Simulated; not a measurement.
**A convergence test on GaS (P6_3/mmc): k mesh of the hybrid**

Aim: see how gap, energy and time of GaS (P6_3/mmc) follow the k mesh of the hybrid.

Program: the unnamed code. Level of theory: DFT, HSE06, plane waves, PAW. Results are calculated unless marked as measured.

### Step 1. Starting point

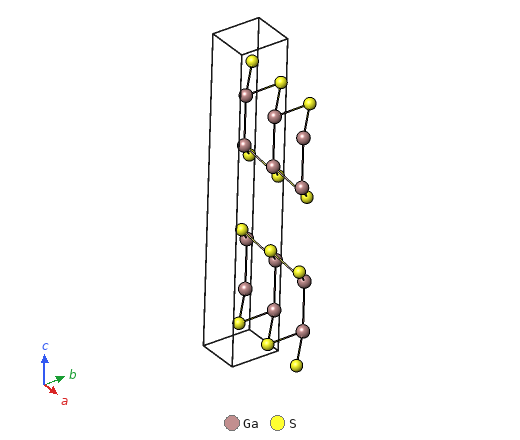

The starting structure, seen slightly off an axis (gallium pink, sulfur yellow). 3×1×1 cells are drawn.

Coordinates:

```cif
data_structure
_symmetry_space_group_name_H-M 'P 1'
_symmetry_Int_Tables_number 1
_cell_length_a 3.5850
_cell_length_b 3.5850
_cell_length_c 15.5000
_cell_angle_alpha 90.000
_cell_angle_beta 90.000
_cell_angle_gamma 120.000
_cell_volume 172.52
loop_
_atom_site_label
_atom_site_type_symbol
_atom_site_fract_x
_atom_site_fract_y
_atom_site_fract_z
_atom_site_occupancy
Ga1 Ga 0.33333 0.66667 0.17000 1
Ga2 Ga 0.66667 0.33333 0.67000 1
Ga3 Ga 0.33333 0.66667 0.33000 1
Ga4 Ga 0.66667 0.33333 0.83000 1
S5 S 0.33333 0.66667 0.60000 1
S6 S 0.66667 0.33333 0.10000 1
S7 S 0.33333 0.66667 0.90000 1
S8 S 0.66667 0.33333 0.40000 1
```

The cell and positions come from the Crystallography Open Database and are kept as given unless a step says otherwise. The default PAW set here is soft_2. Its files were made with PBE.

### Step 2. k mesh of the hybrid: 3×3×1

input.yaml reads:

```yaml
crystal:
  lattice:
    - [3.585, 0.0, 0.0]
    - [-1.7925, 3.1047010726, 0.0]
    - [0.0, 0.0, 15.5]
  atoms:
    - { symbol: Ga, position: [0.3333333333, 0.6666666667, 0.17] }
    - { symbol: Ga, position: [0.6666666667, 0.3333333333, 0.67] }
    - { symbol: Ga, position: [0.3333333333, 0.6666666667, 0.33] }
    - { symbol: Ga, position: [0.6666666667, 0.3333333333, 0.83] }
    - { symbol: S, position: [0.3333333333, 0.6666666667, 0.6] }
    - { symbol: S, position: [0.6666666667, 0.3333333333, 0.1] }
    - { symbol: S, position: [0.3333333333, 0.6666666667, 0.9] }
    - { symbol: S, position: [0.6666666667, 0.3333333333, 0.4] }
kpoints:
  mp_grid: { grid: [3, 3, 1] }
  band_path:
    path:
      - [0.0, 0.0, 0.0]
      - [0.5, 0.0, 0.0]
      - [0.33333333, 0.33333333, 0.0]
      - [0.0, 0.0, 0.5]
      - [0.5, 0.0, 0.5]
      - [0.33333333, 0.33333333, 0.5]
    npoints: 1
hamiltonian:
  xc: hse06
scf:
  occupations: { method: fixed }
  n_extra_bands: 6
output:
  eigenvalues: true
  write_density: true
  write_potential: true
  elf: true
  volumetric_format: npy
```

Launch:

```
$ dft run input.yaml --threads 3 --pin off --max-ram 92160MiB --backend cuda --events-out ev --progress --plain --runs-dir out --devices 1 --max-vram 13GiB
```

Numbers of over 12 decimals in the logs are rounded to 6 here.

Log:

```text
scf.n_extra_bands = 6 over 38 filled bands (N_el = 76.0): the run solves 44 bands
exact exchange: scf.exx.singularity resolves to wigner_seitz, which cuts the screened interaction at the faces of the exchange supercell's Wigner-Seitz cell, so that each pair interacts once, at the shortest of its separations (the periodic images that this leaves out come, for a point-like exchange hole, to about 0.003 eV on a filled level). The cut falls within the interaction's reach, and what an exchange supercel [...]
GPUs: using 1 of 1 available (devices: 1).
Engine: dft, x86_64-unknown-linux-gnu
Pseudopotentials: kind: paw
Pseudopotential: Ga, paw, valence charge 13, recommended cutoff 420 eV (normal), Ga.paw
Pseudopotential: S, paw, valence charge 6, recommended cutoff 420 eV (normal), S.paw
Functional definition: HSE06
  parameter a = 0.25
  parameter omega = 0.11/bohr
  exchange = pbe_x - a*pbe_x_sr(omega) + a*exact_x_sr(omega)
  correlation = pbe_c
davidson cushion auto → on  (no smearing: the cushion is to keep the highest requested band from converging to the state above it; pin scf.eigensolver.cushion to override)
device memory: the entry about to start is reckoned to put 2.4 GiB on a device that reports 69.4 GiB free (of which the cap on the GPU budget leaves the run 13.0 GiB)
GPU FFT provider: cuFFT
GPU libraries: cuBLAS 13.8.2, cuFFT 12.4.0, cuSOLVER 12.3.4
Crystal: 8 atoms, lattice volume = 172.520 Å³
Basis set: ecut = 420 eV, 3333 PW (Γ)
Bands: 44, of which v1, the nominal top of the filled ones, is band 38 counted from 1 (37 counted from 0)
Symmetry: 24 space group operations
Space group: P63/mmc (ITA 194), of the structure as read, at distance tolerance 5.6e-5 Å
k-points: 3 of 9
Non-local potential: Ga, projectors of the file, l = 0: 2, l = 1: 2, l = 2: 3, l = 3: 1
Non-local potential: S, projectors of the file, l = 0: 2, l = 1: 2, l = 2: 2
PAW form: soft (Blöchl's): semilocal exchange-correlation on the pseudo side does not see the compensation charge
PAW frozen core: Ga, regenerated for the run's functional, and the local potential with it (the file was generated under x = pbe(κ = 0.804, μ = 0.219515), c = pbe(β = 0.066725))
PAW frozen core: S, regenerated for the run's functional, and the local potential with it (the file was generated under x = pbe(κ = 0.804, μ = 0.219515), c = pbe(β = 0.066725))
PAW one-centre angular grid: Ga, 590 points (default); XC on 64 Gauss nodes
PAW one-centre angular grid: S, 110 points (default); XC on 64 Gauss nodes
Initial density: superposition of atomic densities (neutral atoms: chi_scale 0, normalization atom), corrected by the library's trained network
Initial wavefunctions: pseudopotential atomic-orbital guess
GPU buffer pool allocated for 62208 grid points (all kernels)
GPU transforms: local potential and band sums: pruned to the plane-wave sphere, on 24×24×108
Functional: x = pbe(κ = 0.804, μ = 0.219515), c = pbe(β = 0.066725), warm-up for x = pbe(κ = 0.804, μ = 0.219515) + 0.25 (exact − pbe) at short range (hse, ω = 0.207870 Å⁻¹), c = pbe(β = 0.066725); HSE06 as pw.x's `hse` composes it (authors' and Libxc's form: `xc: wpbeh`)
SCF iter   1: F=—  HF=-18744.646117 eV  |F-HF|=—  |Δ(HF+E_count)|=         —  Δρ=2.82e-3  dr2=1.98e-2  ethr=1.77e-3  ⟨swp⟩=11.0  Hψ=641  notcnv=0
preconditioner: auto → none  [insulator: Δε(μ)=1.631 eV  Ē_g=13.529 eV  n_scr=52 (ndim 8)  ℏωp=24.6 eV  f_vac=0.035]
SCF iter   2: F=—  HF=-18744.655168 eV  |F-HF|=—  |Δ(HF+E_count)|=   9.05e-3  Δρ=1.91e-3  dr2=2.57e-2  ethr=2.60e-5  ⟨swp⟩=5.7  Hψ=442  notcnv=0  defer=1
SCF iter   3: F=—  HF=-18744.650702 eV  |F-HF|=—  |Δ(HF+E_count)|=   4.47e-3  Δρ=9.03e-4  dr2=2.01e-3  ethr=2.60e-5  ⟨swp⟩=4.0  Hψ=342  notcnv=0
SCF iter   4: F=-18744.650879 eV  HF=-18744.650965 eV  |F-HF|=8.63e-5  |Δ(HF+E_count)|=   2.63e-4  Δρ=3.24e-4  dr2=2.08e-4  ethr=2.64e-6  ⟨swp⟩=3.7  Hψ=340  notcnv=0
SCF 1 stopped early in 4 iterations: F = -18744.650879 eV  dr2 = 2.08e-4
[...]
SCF iter   4: F=—  HF=-18749.096370 eV  |F-HF|=—  |Δ(HF+E_count)|=   9.48e-4  Δρ=1.15e-3  dr2=1.57e-3  ethr=2.74e-6  ⟨swp⟩=4.0  Hψ=394  notcnv=0
SCF iter   5: F=—  HF=-18749.096527 eV  |F-HF|=—  |Δ(HF+E_count)|=   1.57e-4  Δρ=5.15e-4  dr2=1.57e-3  ethr=1.60e-6  ⟨swp⟩=4.0  Hψ=347  notcnv=0
iter 6 solved again at ethr=4.61e-9 eV; its pass at ethr=1.59e-6 eV (dr2=3.50e-6 eV) is discarded
SCF iter   6: F=—  HF=-18749.096268 eV  |F-HF|=—  |Δ(HF+E_count)|=   2.60e-4  Δρ=5.03e-5  dr2=1.26e-4  ethr=4.61e-9  ⟨swp⟩=5.0  Hψ=845  notcnv=0
SCF iter   7: F=—  HF=-18749.097333 eV  |F-HF|=—  |Δ(HF+E_count)|=   1.06e-3  Δρ=2.74e-4  dr2=1.72e-4  ethr=4.61e-9  ⟨swp⟩=6.3  Hψ=612  notcnv=0
SCF iter   8: F=-18749.097274 eV  HF=-18749.097274 eV  |F-HF|=2.01e-7  |Δ(HF+E_count)|=   5.89e-5  Δρ=1.82e-5  dr2=2.82e-6  ethr=4.61e-9  ⟨swp⟩=5.0  Hψ=551  notcnv=0
SCF 2 stopped early in 8 iterations: F = -18749.097274 eV  dr2 = 2.82e-6
  greatest PAW one-centre occupation: 0.995 electrons in one spin orbital (limit 2), on the Ga atom at site 2 (counted from 0), in its partial waves of l = 2
hybrid outer 1: dexx = +3.758e-2 eV, tail = 1.16e-4 eV
GPU FFT provider: cuFFT
GPU libraries: cuBLAS 13.8.2, cuFFT 12.4.0, cuSOLVER 12.3.4
GPU buffer pool allocated for 62208 grid points (all kernels)
GPU transforms: local potential and band sums: pruned to the plane-wave sphere, on 24×24×108
Exchange kernel: α = 0.2500, screened, ω = 0.2079 Å⁻¹, Wigner–Seitz truncation, v(0) = 950.8591 eV·Å³, q-mesh 3×3×1, nearest image of the exchange supercell L = 10.76 Å, pair-density grid 18×18×72, without the augmentation charges, whose exchange is taken in its separable form by FFT convolution over the k-point mesh (sized by the pseudopotential files, 24×24×108 at the most), smooth part of the exact exchange by density-matrix convolution in up to 880.1 MiB of GPU memory as planned if the GPU has room (build and FFT work areas not counted)
Frozen-core exchange: fock
SCF iter   1: F=—  HF=-18749.096432 eV  |F-HF|=—  |Δ(HF+E_count)|=         —  Δρ=4.44e-5  dr2=8.49e-6  ethr=7.64e-7  ⟨swp⟩=3.0  Hψ=308  notcnv=0
preconditioner: auto → none  [insulator: Δε(μ)=2.411 eV  Ē_g=16.052 eV  n_scr=52 (ndim 8)  ℏωp=24.6 eV  f_vac=0.039]
iter 2 solved again at ethr=3.34e-10 eV; its pass at ethr=9.17e-9 eV (dr2=2.54e-7 eV) is discarded
SCF iter   2: F=—  HF=-18749.096433 eV  |F-HF|=—  |Δ(HF+E_count)|=   5.00e-7  Δρ=1.67e-5  dr2=6.58e-7  ethr=3.34e-10  ⟨swp⟩=3.0  Hψ=748  notcnv=0
SCF iter   3: F=—  HF=-18749.096436 eV  |F-HF|=—  |Δ(HF+E_count)|=   2.74e-6  Δρ=9.11e-6  dr2=2.51e-7  ethr=3.34e-10  ⟨swp⟩=4.7  Hψ=461  notcnv=0
SCF iter   4: F=-18749.096436 eV  HF=-18749.096436 eV  |F-HF|=2.95e-8  |Δ(HF+E_count)|=   4.85e-8  Δρ=2.05e-6  dr2=1.54e-8  ethr=3.01e-10  ⟨swp⟩=3.0  Hψ=329  notcnv=0
SCF 3 converged in 4 iterations: F = -18749.096436 eV  dr2 = 1.54e-8
hybrid outer 2: dexx = +2.929e-6 eV, tail = 1.63e-7 eV, Δε = 2.44e-3 eV (about 1.07e-4 eV left of the loop's levels)
device memory: the entry about to start is reckoned to put 0.9 GiB on a device that reports 74.2 GiB free (of which the cap on the GPU budget leaves the run 13.0 GiB)
NSCF: frozen V_eff on 6 k-points
hybrid SCF converged: 2 outer / 12 inner (+4 warm-up), last move |dexx| = 2.93e-6 eV, tail = 1.63e-7 eV
Stability not checked: this state was not tested for a lower state beside it, because the functional holds exact exchange (a hybrid, or Hartree-Fock), whose exchange loop this test does not read (fock_operator; see scf.lower_state_search)
Free energy (F): -18749.096435 eV
Frozen-core exchange: fock
Harris-Foulkes:  -18749.096435 eV  (|F-HF|=2.95e-8)
Internal energy: -18749.096435 eV  (E = F + TS)
E sigma→0 (E₀):  -18749.096435 eV
Fermi energy:    5.923912 eV
--- Per-component energies (eV) ---
  E_band       = -473.403515
  E_kinetic    = 887.422952
  E_local      = -10007.838396  (includes V_loc(G=0)·N_el)
  E_nonlocal   = 1821.178699
  E_hartree    = 4630.548661
  E_xc         = -532.831247
  E_vxc        = -465.499657  (∫ρ·V_xc dr)
  E_exx        = -237.882916  (= α·E_x^exact, valence–valence)
  E_paw        = -10263.996544  (= ΣΔE_a)
  E_vpaw       = -1493.996985  (= ΣTr[D̂ρ^β])
  E_aug_tail   = -0.000451  (compensation charges beyond the density's cutoff)
  E_ewald      = -5045.772784
  E_core_change = 0.075590  (= ΣΔE_core)
  E_smearing   = -0.000000  (= −TS)
  E_closure    = 0.000000  (closes the sum)
  Σ components = -18749.096435   (vs F -18749.096435, Δ=3.64e-12)
--- Band table (eV) ---
  k-point 0: bands = [... 34 lower, 4.3188, 4.3188, 4.3913, 5.9239, 8.5640, 9.2772, 9.7432, 9.9630, ... 2 higher]
  k-point 1: bands = [... 34 lower, 3.3066, 3.3316, 4.6411, 4.7234, 8.4821, 9.0581, 9.1478, 9.5819, ... 2 higher]
  k-point 2: bands = [... 34 lower, 3.2762, 3.2762, 3.8175, 3.8175, 8.3356, 8.8806, 10.1174, 10.1174, ... 2 higher]
```

Run time: 22 s. Hardware: 1 × NVIDIA H100 80GB HBM3 (shared by 6 runs) with 3 threads of AMD EPYC 7R13 (Zen 3), shared host; peak memory 1.2 GiB; 14 s of CPU time.

This step gave:

- gap: 2.253 eV
- valence top at: Γ
- conduction bottom at: M
- least direct gap: 2.640 eV
- exact-exchange fraction: 0.25

The gap is indirect, with the least direct gap 0.39 eV higher.

### Step 3. k mesh of the hybrid: 6×6×1

Edit input.yaml of step 2 so:

```diff
@@ -15,3 +15,3 @@
 kpoints:
-  mp_grid: { grid: [3, 3, 1] }
+  mp_grid: { grid: [6, 6, 1] }
   band_path:
```

Log:

```text
[...]
GPUs: using 1 of 1 available (devices: 1).
[...]
GPU FFT provider: cuFFT
GPU libraries: cuBLAS 13.8.2, cuFFT 12.4.0, cuSOLVER 12.3.4
Crystal: 8 atoms, lattice volume = 172.520 Å³
Basis set: ecut = 420 eV, 3333 PW (Γ)
Bands: 44, of which v1, the nominal top of the filled ones, is band 38 counted from 1 (37 counted from 0)
[... 1 set-up line as in the run before ...]
[...]
k-points: 7 of 36
[...]
E sigma→0 (E₀):  -18749.835325 eV
Fermi energy:    5.851601 eV
[...]
--- Band table (eV; the first three rows and the last of 7) ---
  k-point 0: bands = [... 34 lower, 4.3013, 4.3013, 4.3313, 5.8516, 8.4909, 9.1966, 9.6747, 9.8941, ... 2 higher]
  k-point 1: bands = [... 34 lower, 3.7904, 3.9333, 4.7118, 5.6235, 9.6228, 9.8697, 9.9150, 10.1763, ... 2 higher]
  k-point 2: bands = [... 34 lower, 3.2444, 3.3087, 4.6018, 4.6847, 8.4389, 9.0072, 9.0992, 9.5298, ... 2 higher]
  k-point 6: bands = [... 34 lower, 3.2186, 3.2186, 3.8012, 3.8012, 8.3004, 8.8446, 10.0960, 10.0960, ... 2 higher]
[key lines of the parts left out:]
Free energy (F): -18749.835325 eV
```

The job ended after 32 s (1 × NVIDIA H100 80GB HBM3 (shared by 6 runs) with 3 threads; peak memory 1.4 GiB).

This step gave:

```
gap                  : 2.278 eV
valence top at       : Γ
conduction bottom at : M
least direct gap     : 2.639 eV
```

The gap is 2.278 eV, +0.025 eV from the run before at this level.

### Step 4. k mesh of the hybrid: 6×6×2

Edit input.yaml of step 3 so:

```diff
@@ -15,3 +15,3 @@
 kpoints:
-  mp_grid: { grid: [6, 6, 1] }
+  mp_grid: { grid: [6, 6, 2] }
   band_path:
@@ -32,5 +32 @@
   eigenvalues: true
-  write_density: true
-  write_potential: true
-  elf: true
-  volumetric_format: npy
```

Log:

```text
[...]
GPUs: using 1 of 1 available (devices: 1).
[...]
GPU FFT provider: cuFFT
GPU libraries: cuBLAS 13.8.2, cuFFT 12.4.0, cuSOLVER 12.3.4
Crystal: 8 atoms, lattice volume = 172.520 Å³
Basis set: ecut = 420 eV, 3333 PW (Γ)
Bands: 44, of which v1, the nominal top of the filled ones, is band 38 counted from 1 (37 counted from 0)
[... 1 set-up line as in the run before ...]
[...]
k-points: 14 of 72
[...]
E sigma→0 (E₀):  -18749.845900 eV
Fermi energy:    5.853140 eV
[...]
--- Band table (eV; the first three rows and the last of 14) ---
  k-point 0: bands = [... 34 lower, 4.2999, 4.2999, 4.3295, 5.8531, 8.4876, 9.1958, 9.6738, 9.8933, ... 2 higher]
  k-point 1: bands = [... 34 lower, 4.2672, 4.2672, 5.1231, 5.1231, 8.9138, 8.9138, 9.7625, 9.7625, ... 2 higher]
  k-point 2: bands = [... 34 lower, 3.7893, 3.9321, 4.7109, 5.6243, 9.6203, 9.8687, 9.9140, 10.1756, ... 2 higher]
  k-point 13: bands = [... 34 lower, 3.0565, 3.0565, 3.8976, 3.8976, 8.5364, 8.5364, 9.9411, 9.9411, ... 2 higher]
[key lines of the parts left out:]
Free energy (F): -18749.845900 eV
```

Run time: 36 s. Hardware: 1 × NVIDIA H100 80GB HBM3 (shared by 6 runs) with 3 threads; peak memory 1.6 GiB.

Numbers from this step:

```yaml
gap: 2.275 eV
valence_top_at: Γ
conduction_bottom_at: M
least_direct_gap: 2.634 eV
```

The gap is 2.275 eV, −0.003 eV from the run before at this level.

### Step 5. The series

Differences are against the last row; a negative gap means that bands overlap, and a run with a band path holds that path's time. Times are wall times on 1 × NVIDIA H100 80GB HBM3 (shared by 6 runs) with 3 threads of AMD EPYC 7R13 (Zen 3), shared host, good to a factor of about two.

| k mesh of the hybrid | gap (eV) | direct gap (eV) | gap error (eV) | energy error (meV/atom) | irreducible k | time |
| --- | --- | --- | --- | --- | --- | --- |
| 3×3×1 | 2.253 | 2.640 | −0.022 | +93.7 | 3 | 22 s |
| 6×6×1 | 2.278 | 2.639 | +0.003 | +1.3 | 7 | 32 s |
| 6×6×2 | 2.275 | 2.634 | +0.000 | +0.0 | 14 | 36 s |

### Step 6. What came out

```json
{
 "3×3×1": "2.253 eV",
 "6×6×1": "2.278 eV",
 "6×6×2": "2.275 eV"
}
```

**Reading.** The gap holds to 0.02 eV from 6×6×1 on. At 3×3×1 the gap is off by −0.022 eV and the energy by +94 meV/atom. The gap is read over the mesh and added points near the edges, so meshes differ mainly through the density and, for a hybrid, the exchange operator.

[Paths, hosts, dates, memory and timing lines, banners, echoed tables and standing remarks are left out of the program output.]

[Logs are printed without paths, hosts, clocks, repeated set-up lines and the standing remarks that a program may print on its own settings, such as how far it seeks lower states.]

[Runs of the session that timed out or met a known fault of the program may be left out.]

[Cells called generated may have been cut or substituted from an entry of the Crystallography Open Database or the Materials Project.]

[Hosts, paths, dates, database ids (printed as entryN), source tags and the programs' standing remarks are cut or masked in the printed files.]
